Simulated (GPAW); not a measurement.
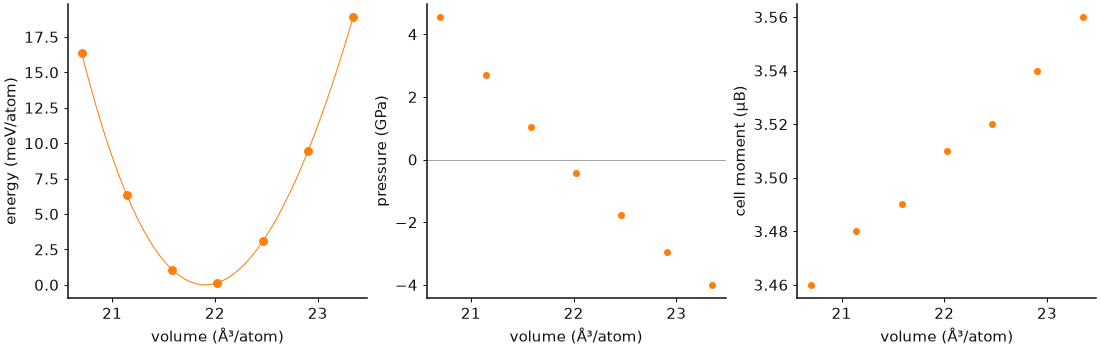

The plot gives the computed energy, pressure and cell moment against volume for LuMnIn, space group P-6m2 (No. 187).

Cell as given: a = 4.737 Å, b = 4.737 Å, c = 3.401 Å, α = 90.00°, β = 90.00°, γ = 120.00°; 3 atoms.

Method: PAW DFT in plane waves, on a grid or in atomic orbitals, collinear spins; energies at scaled volumes of the given cell, shape and fractions fixed, counted from the fit's minimum, third-order Birch-Murnaghan fit (GPAW 26.7.0). Level: PBE, collinear spin.

- k mesh: 7×7×8
- occupations: Fermi–Dirac
- smearing width: 0.05 eV
- potentials: GPAW PAW data sets (gpaw data 1.2.1)
- wave cutoff: 800 eV
- program settings: basis pw

**What equilibrium volume and bulk modulus follow from the curve?**

A third-order Birch–Murnaghan fit gives V0 = 21.90 Å³/atom, B0 = 71.8 GPa and B′ = 4.6.

**How does the pressure vary with volume?**

It falls from 4.55 GPa at volume 20.70 Å³/atom to −4.00 GPa at 23.35 Å³/atom, and changes sign near 21.89 Å³/atom.

**Read off the course of the cell moment.**

It rises from 3.46 μB at volume 20.70 Å³/atom to 3.56 μB at 23.35 Å³/atom.

Note: compensation charges of f shells cut short; shape and atomic fractions are frozen while scaling, which makes layered, chain and framework solids too stiff.

Timing: the PBE equation of state behind this (3 atoms in its input) took 22 min (wall time) on one thread of AMD EPYC 7B13 (Zen 3). The host was shared with other jobs.
